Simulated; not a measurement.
# Run report: CoC₂S₂N₂, single-point calculation (part 1 of 2)

- system: CoC₂S₂N₂ (C2/m, 7 atoms in the cell)
- method: DFT PBE+U+J, scalar-relativistic, plane waves, PAW, U = 5 eV, J = 0.5 eV on Co atom 1 d, spin-polarised

The structure derives from an entry of the Crystallography Open Database. It belongs to a series of runs on one base structure; here: from atoms, default search. Figures and captions count atoms from 1; the log counts them from 0 in places.

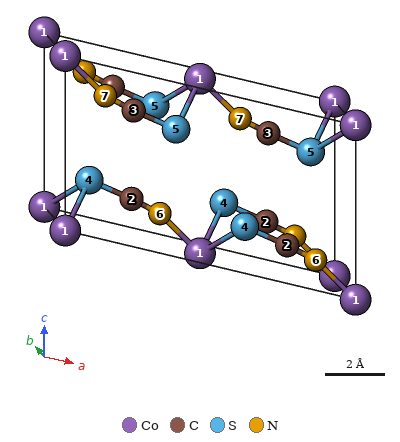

**Figure 1.** The structure as given in the input (ball-and-stick view of the cell 2 times as large as that of the calculation, set on its symmetry axes, seen slightly off an axis; atoms are numbered from 1 in the order of the input).

## Input file
```yaml
crystal:
  lattice:
    - [5.29795025, -1.86252009, 0.0]
    - [5.29795025, 1.86252009, 0.0]
    - [-1.68529008, 0.0, 5.93119028]
  atoms:
    - { symbol: Co, position: [0.0, 0.0, 0.0], spin: 3.0 }
    - { symbol: C, position: [0.76443, 0.76443, 0.21862] }
    - { symbol: C, position: [0.23557, 0.23557, 0.78138] }
    - { symbol: S, position: [0.61852, 0.61852, 0.26806] }
    - { symbol: S, position: [0.38148, 0.38148, 0.73194] }
    - { symbol: "N", position: [0.86195, 0.86195, 0.17294] }
    - { symbol: "N", position: [0.13805, 0.13805, 0.82706] }
basis:
  ecutwfc: 420
  ecutrho_ratio: 4
kpoints:
  mp_grid: { grid: [5, 5, 3] }
hamiltonian:
  xc: pbe
  hubbard: { sites: [{ site: 0, l: d, u: 5.0, j: 0.5 }] }
scf:
  occupations: { method: gaussian, width: 0.05 }
output:
  forces: true
  stress: true
  eigenvalues: true
  populations: true
  hubbard: { sites: [{ site: 0, l: d }] }
  write_density: true
  write_potential: true
  elf: true
  volumetric_format: npy
magnetization:
  spin_polarized: true
```

Run on 4 threads of Arm Neoverse V1, 24 GiB of memory available, shared host.

Command:
```bash
dft run input.yaml --threads 4 --pin off --max-ram 6144MiB --backend cpu --events-out ev --progress --plain --runs-dir out
```

## The program's output
```
Co: projections on atomic orbitals take those of the free atom [Ne] 3s2 3p6 3d7 4s2, of charge +0.00 (hamiltonian.pseudopotentials.projection_atoms); the dataset's partial waves leave at most 1.4e-6 of an orbital's norm unspanned inside its sphere
C: projections on atomic orbitals take those of the free atom [He] 2s2 2p2, of charge +0.00 (hamiltonian.pseudopotentials.projection_atoms); the dataset's partial waves leave at most 3.7e-9 of an orbital's norm unspanned inside its sphere
S: projections on atomic orbitals take those of the free atom [Ne] 3s2 3p4, of charge +0.00 (hamiltonian.pseudopotentials.projection_atoms); the dataset's partial waves leave at most 1.6e-7 of an orbital's norm unspanned inside its sphere
N: projections on atomic orbitals take those of the free atom [He] 2s2 2p3, of charge +0.00 (hamiltonian.pseudopotentials.projection_atoms); the dataset's partial waves leave at most 9.3e-9 of an orbital's norm unspanned inside its sphere
Engine: dft, aarch64-unknown-linux-gnu
Pseudopotentials: kind: paw
Pseudopotential: Co, paw, valence charge 17, recommended cutoff 420 eV (normal), Co.paw
Pseudopotential: C, paw, valence charge 4, recommended cutoff 420 eV (normal), C.paw
Pseudopotential: S, paw, valence charge 6, recommended cutoff 420 eV (normal), S.paw
Pseudopotential: N, paw, valence charge 5, recommended cutoff 420 eV (normal), N.paw
Functional definition: PBE
  parameter kappa = 0.804
  parameter beta = 0.06672455060314922
  exchange = pbe_x(kappa = kappa, mu = beta*pi^2/3)
  correlation = pbe_c(beta = beta)
Crystal: 7 atoms, lattice volume = 117.053 Å³
Basis set: ecut = 420 eV, 2277 PW (Γ), exchange–correlation on 80×80×90 points (8 copies of the dense FFT grid, shifted against one another)
Bands: 32, of which v1, the nominal top of the filled ones, is band 24 counted from 1 (23 counted from 0)
Symmetry: 4 space group operations
Space group: C2/m (ITA 12), of the structure as read, at distance tolerance 4.9e-5 Å
Magnetic group: BNS 12.58 (UNI 65), of the structure as read, at distance tolerance 4.9e-5 Å
k-points: 24 of 75
Non-local potential: Co, projectors of the file, l = 0: 3, l = 1: 2, l = 2: 3, l = 3: 1
Non-local potential: C, projectors of the file, l = 0: 2, l = 1: 2, l = 2: 1
Non-local potential: S, projectors of the file, l = 0: 2, l = 1: 2, l = 2: 2
Non-local potential: N, projectors of the file, l = 0: 2, l = 1: 2, l = 2: 1
PAW form: soft (Blöchl's): semilocal exchange-correlation on the pseudo side does not see the compensation charge
PAW one-centre angular grid: Co, 590 points (default); XC on 64 Gauss nodes
PAW one-centre angular grid: C, 110 points (default); XC on 64 Gauss nodes
PAW one-centre angular grid: S, 110 points (default); XC on 64 Gauss nodes
PAW one-centre angular grid: N, 110 points (default); XC on 64 Gauss nodes
Initial density: superposition of atomic densities (chi_scale 0.1, normalization cell, long waves kept (reshape's long-wave potential 0.20 eV rms))
Starting moments: Σ|m| = 3 μB on 1 of 7 sites
Initial wavefunctions: pseudopotential atomic-orbital guess
Functional: x = pbe(κ = 0.804, μ = 0.2195149727645171), c = pbe(β = 0.06672455060314922)
SCF iter   1: F=—  HF=-8206.263602 eV  |F-HF|=—  |Δ(HF+E_count)|=         —  Δρ=2.61e-1 (↑5.76e-2 ↓2.61e-1)  dr2=1.09e2  dr2_m=1.31e1  M=0.586 μB ∫|m|=0.637 μB  β_m=0.30  ethr=3.10e-3  ⟨swp⟩=6.9  Hψ=7421  notcnv=0
preconditioner: auto → Kerker (q_TF=auto, 2.343 Å⁻¹)  [metal: Δε(μ)=0.011 eV  Ē_g=12.087 eV  σ=0.050 eV  W_gap=0.13  n_scr=24 (ndim 8)  ℏωp=21.4 eV  f_vac=0.046  D(μ)=1.82/eV (n_scr^D=6)]
spin=Collinear: Kerker preconditioning applied to the charge; magnetization (m = ρ↑ − ρ↓) channel mixes plain (no charge-response kernel on spin).
SCF iter   2: F=—  HF=-8198.050675 eV  |F-HF|=—  |Δ(HF+E_count)|=    8.21e0  Δρ=1.05e-1 (↑5.03e-2 ↓1.05e-1)  dr2=1.31e1  dr2_m=1.27e0  M=3.000 μB ∫|m|=3.116 μB  β_m=1.00  ethr=3.10e-3  ⟨swp⟩=4.0  Hψ=4209  notcnv=0  defer=64
SCF iter   3: F=—  HF=-8195.904874 eV  |F-HF|=—  |Δ(HF+E_count)|=    2.15e0  Δρ=3.40e-2 (↑3.38e-2 ↓3.40e-2)  dr2=2.93e0  dr2_m=1.51e-1  M=2.933 μB ∫|m|=3.030 μB  β_m=0.30  ethr=3.10e-3  ⟨swp⟩=2.8  Hψ=3478  notcnv=0  defer=86
SCF iter   4: F=—  HF=-8196.151667 eV  |F-HF|=—  |Δ(HF+E_count)|=   2.47e-1  Δρ=5.41e-2 (↑1.15e-2 ↓5.41e-2)  dr2=4.66e0  dr2_m=5.96e-1  M=2.426 μB ∫|m|=2.520 μB  β_m=0.30  ethr=3.10e-3  ⟨swp⟩=2.2  Hψ=3386  notcnv=0  defer=87
SCF iter   5: F=—  HF=-8196.117922 eV  |F-HF|=—  |Δ(HF+E_count)|=   3.37e-2  Δρ=2.42e-2 (↑7.82e-3 ↓2.42e-2)  dr2=6.07e-1  dr2_m=1.71e-1  M=3.000 μB ∫|m|=3.086 μB  β_m=1.00  ethr=3.10e-3  ⟨swp⟩=2.4  Hψ=2495  notcnv=0  defer=79
SCF iter   6: F=—  HF=-8196.491173 eV  |F-HF|=—  |Δ(HF+E_count)|=   3.73e-1  Δρ=1.27e-2 (↑8.81e-3 ↓1.27e-2)  dr2=4.69e-1  dr2_m=5.45e-3  M=3.000 μB ∫|m|=3.087 μB  β_m=1.00  ethr=1.29e-3  ⟨swp⟩=2.0  Hψ=2064  notcnv=0  defer=79
SCF iter   7: F=—  HF=-8196.692293 eV  |F-HF|=—  |Δ(HF+E_count)|=   2.01e-1  Δρ=4.79e-3 (↑2.83e-3 ↓4.79e-3)  dr2=2.91e-2  dr2_m=3.41e-3  M=3.000 μB ∫|m|=3.069 μB  β_m=0.30  ethr=9.98e-4  ⟨swp⟩=2.0  Hψ=2398  notcnv=0  defer=81
Mixer restart at iter 7: flushing history
spin-set hold released at iteration 7 (site moments contracting): the magnetisation degrees of freedom join the quasi-Newton model from the next iteration; the mixer history was flushed
SCF iter   8: F=—  HF=-8196.842606 eV  |F-HF|=—  |Δ(HF+E_count)|=   1.50e-1  Δρ=2.70e-3 (↑1.75e-3 ↓2.70e-3)  dr2=1.51e-2  dr2_m=1.42e-3  M=3.000 μB ∫|m|=3.068 μB  β_m=0.65  ethr=6.19e-5  ⟨swp⟩=2.3  Hψ=2615  notcnv=0  defer=80
SCF iter   9: F=—  HF=-8197.058928 eV  |F-HF|=—  |Δ(HF+E_count)|=   2.16e-1  Δρ=4.55e-3 (↑4.43e-3 ↓4.55e-3)  dr2=3.51e-2  dr2_m=2.65e-3  M=3.000 μB ∫|m|=3.057 μB  β_m=0.62  ethr=3.21e-5  ⟨swp⟩=2.1  Hψ=2920  notcnv=0  defer=80
SCF iter  10: F=—  HF=-8197.068696 eV  |F-HF|=—  |Δ(HF+E_count)|=   9.77e-3  Δρ=3.31e-3 (↑4.08e-4 ↓3.31e-3)  dr2=7.41e-3  dr2_m=2.82e-3  M=3.000 μB ∫|m|=3.056 μB  β_m=0.81  ethr=3.21e-5  ⟨swp⟩=2.0  Hψ=3367  notcnv=0  defer=85
SCF iter  11: F=—  HF=-8197.096176 eV  |F-HF|=—  |Δ(HF+E_count)|=   2.75e-2  Δρ=2.24e-3 (↑1.00e-3 ↓2.24e-3)  dr2=3.04e-3  dr2_m=1.51e-3  M=3.000 μB ∫|m|=3.051 μB  β_m=0.90  ethr=1.58e-5  ⟨swp⟩=2.0  Hψ=2821  notcnv=0  defer=85
SCF iter  12: F=—  HF=-8197.124510 eV  |F-HF|=—  |Δ(HF+E_count)|=   2.83e-2  Δρ=1.78e-3 (↑6.25e-4 ↓1.78e-3)  dr2=1.87e-3  dr2_m=8.22e-4  M=3.000 μB ∫|m|=3.045 μB  β_m=0.95  ethr=6.47e-6  ⟨swp⟩=2.2  Hψ=2890  notcnv=0  defer=84
SCF iter  13: F=—  HF=-8197.135798 eV  |F-HF|=—  |Δ(HF+E_count)|=   1.13e-2  Δρ=1.22e-3 (↑5.39e-4 ↓1.22e-3)  dr2=1.93e-3  dr2_m=3.00e-4  M=3.000 μB ∫|m|=3.041 μB  β_m=0.98  ethr=3.98e-6  ⟨swp⟩=2.0  Hψ=2937  notcnv=0  defer=84
SCF iter  14: F=—  HF=-8197.140730 eV  |F-HF|=—  |Δ(HF+E_count)|=   4.93e-3  Δρ=5.96e-4 (↑2.24e-4 ↓5.96e-4)  dr2=2.97e-4  dr2_m=8.26e-5  M=3.000 μB ∫|m|=3.040 μB  β_m=0.99  ethr=3.98e-6  ⟨swp⟩=2.1  Hψ=2742  notcnv=0  defer=84
SCF iter  15: F=—  HF=-8197.142622 eV  |F-HF|=—  |Δ(HF+E_count)|=   1.89e-3  Δρ=5.15e-4 (↑1.82e-4 ↓5.15e-4)  dr2=1.22e-4  dr2_m=6.40e-5  M=3.000 μB ∫|m|=3.041 μB  β_m=0.99  ethr=6.31e-7  ⟨swp⟩=2.2  Hψ=2638  notcnv=0  defer=84
SCF iter  16: F=—  HF=-8197.145160 eV  |F-HF|=—  |Δ(HF+E_count)|=   2.54e-3  Δρ=3.65e-4 (↑5.52e-5 ↓3.65e-4)  dr2=4.30e-5  dr2_m=3.33e-5  M=3.000 μB ∫|m|=3.041 μB  β_m=1.00  ethr=2.60e-7  ⟨swp⟩=2.6  Hψ=2613  notcnv=0  defer=84
SCF iter  17: F=—  HF=-8197.147587 eV  |F-HF|=—  |Δ(HF+E_count)|=   2.43e-3  Δρ=3.16e-4 (↑1.30e-4 ↓3.16e-4)  dr2=8.72e-5  dr2_m=2.01e-5  M=3.000 μB ∫|m|=3.041 μB  β_m=0.55  ethr=9.15e-8  ⟨swp⟩=3.4  Hψ=3003  notcnv=0  defer=84
SCF iter  18: F=—  HF=-8197.148901 eV  |F-HF|=—  |Δ(HF+E_count)|=   1.31e-3  Δρ=1.85e-4 (↑9.80e-5 ↓1.85e-4)  dr2=4.42e-5  dr2_m=5.94e-6  M=3.000 μB ∫|m|=3.041 μB  β_m=0.91  ethr=9.15e-8  ⟨swp⟩=2.9  Hψ=2816  notcnv=0  defer=87
SCF iter  19: F=—  HF=-8197.149470 eV  |F-HF|=—  |Δ(HF+E_count)|=   5.69e-4  Δρ=1.84e-4 (↑5.10e-5 ↓1.84e-4)  dr2=2.97e-5  dr2_m=7.85e-6  M=3.000 μB ∫|m|=3.041 μB  β_m=0.96  ethr=9.15e-8  ⟨swp⟩=3.4  Hψ=2949  notcnv=0  defer=87
SCF iter  20: F=—  HF=-8197.149424 eV  |F-HF|=—  |Δ(HF+E_count)|=   4.58e-5  Δρ=1.93e-4 (↑4.93e-5 ↓1.93e-4)  dr2=1.49e-5  dr2_m=9.87e-6  M=3.000 μB ∫|m|=3.041 μB  β_m=0.76  ethr=6.33e-8  ⟨swp⟩=2.3  Hψ=2589  notcnv=0  defer=87
SCF iter  21: F=—  HF=-8197.149524 eV  |F-HF|=—  |Δ(HF+E_count)|=   9.98e-5  Δρ=5.58e-5 (↑1.22e-5 ↓5.58e-5)  dr2=2.93e-6  dr2_m=7.90e-7  M=3.000 μB ∫|m|=3.041 μB  β_m=0.88  ethr=3.18e-8  ⟨swp⟩=2.5  Hψ=2621  notcnv=0  defer=87
SCF iter  22: F=—  HF=-8197.149539 eV  |F-HF|=—  |Δ(HF+E_count)|=   1.52e-5  Δρ=3.04e-5 (↑2.01e-5 ↓3.04e-5)  dr2=2.36e-6  dr2_m=6.65e-8  M=3.000 μB ∫|m|=3.041 μB  β_m=0.94  ethr=6.24e-9  ⟨swp⟩=2.5  Hψ=2653  notcnv=0  defer=88
SCF iter  23: F=—  HF=-8197.149539 eV  |F-HF|=—  |Δ(HF+E_count)|=   2.16e-7  Δρ=9.57e-6 (↑7.84e-6 ↓9.57e-6)  dr2=4.26e-7  dr2_m=7.80e-9  M=3.000 μB ∫|m|=3.041 μB  β_m=0.92  ethr=5.02e-9  ⟨swp⟩=2.5  Hψ=2634  notcnv=0  defer=88
SCF iter  24: F=—  HF=-8197.149539 eV  |F-HF|=—  |Δ(HF+E_count)|=   1.41e-7  Δρ=1.20e-5 (↑7.76e-6 ↓1.20e-5)  dr2=3.15e-7  dr2_m=1.02e-8  M=3.000 μB ∫|m|=3.041 μB  β_m=0.91  ethr=9.05e-10  ⟨swp⟩=2.0  Hψ=2388  notcnv=0  defer=88
SCF iter  25: F=-8197.149539 eV  HF=-8197.149539 eV  |F-HF|=7.83e-9  |Δ(HF+E_count)|=   4.15e-8  Δρ=3.77e-6 (↑1.00e-6 ↓3.77e-6)  dr2=2.04e-8  dr2_m=3.51e-9  M=3.000 μB ∫|m|=3.041 μB  ethr=2.13e-10  ⟨swp⟩=14.4  Hψ=11535  notcnv=0
SCF 1 converged in 25 iterations: F = -8197.149539 eV  dr2 = 2.04e-8
  greatest PAW one-centre occupation: 1.003 electrons in one spin orbital (limit 2), on the Co atom at site 0 (counted from 0), in its partial waves of l = 1
Symmetry: 2 space group operations
k-points: 38 of 75
Initial density: read from a saved state, or passed on in memory by an earlier SCF of this step, an earlier step, the calling program or the single point that the run made first
Starting moments: Σ|m| = 3 μB on 1 of 7 sites; this step starts from the density that it was given
Initial wavefunctions: those read from a saved state, or passed on in memory by an earlier step or the calling program
iter 1 solved again at ethr=4.34e-11 eV; its pass at ethr=2.13e-6 eV (dr2=2.04e-8 eV) is discarded
```

The run behind this (7 atoms in its input) took 27 s on 4 threads of Arm Neoverse V1. The machine was shared, and the program was a development build.
